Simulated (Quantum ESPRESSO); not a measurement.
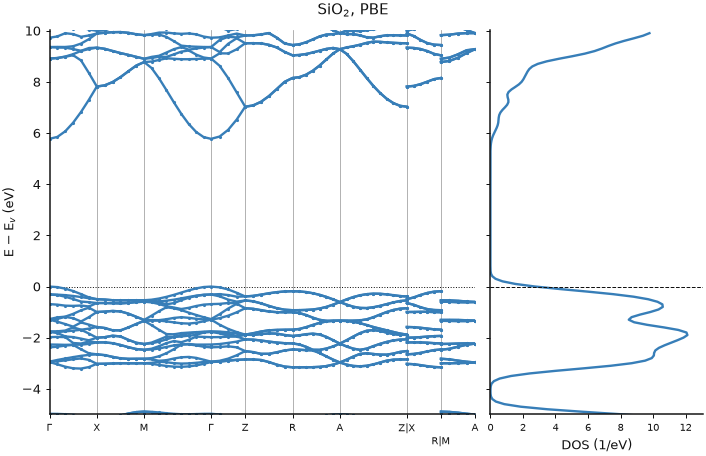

Band structure and density of states. Energies are counted from the top of the valence band. The DOS curve is built from the levels of the k mesh with Gaussians 0.55 eV wide, which also blur the band edges; ripples of that width can come from the mesh.

> Which Bravais lattice do the labels of the path belong to?

A primitive tetragonal lattice: the path Γ–X–M–Γ–Z–R–A–Z|X–R|M–A runs through the special points of its Brillouin zone.

Structure: SiO2, space group P4_32_12, 12 atoms in the cell; a = 4.976 Å, c = 6.901 Å (tetragonal axes).

Method: PBE, SG15 PBE 1.2, no spin polarisation, no spin-orbit coupling, 6×6×4 k mesh, 1197 eV cutoff, Fermi-Dirac smearing of 0.05 eV (Quantum ESPRESSO 7.5).

> Read off the fundamental gap and say whether it is direct.

The material is gapped. The gap along this path is 5.78 eV and direct: both edges lie at Γ.

> How many bands meet at the valence-band top?

The top valence level at Γ is a single band, not degenerate (spin aside).

LDA, GGA and most meta-GGA functionals understate gaps. The cell is at 6 GPa in this functional. The usual form of SiO2 is α-quartz.

Run time: the PBE band structure behind this (12 atoms in its input) took 11 min on 2 MPI ranks of Arm Neoverse V1. The host was shared with other jobs.
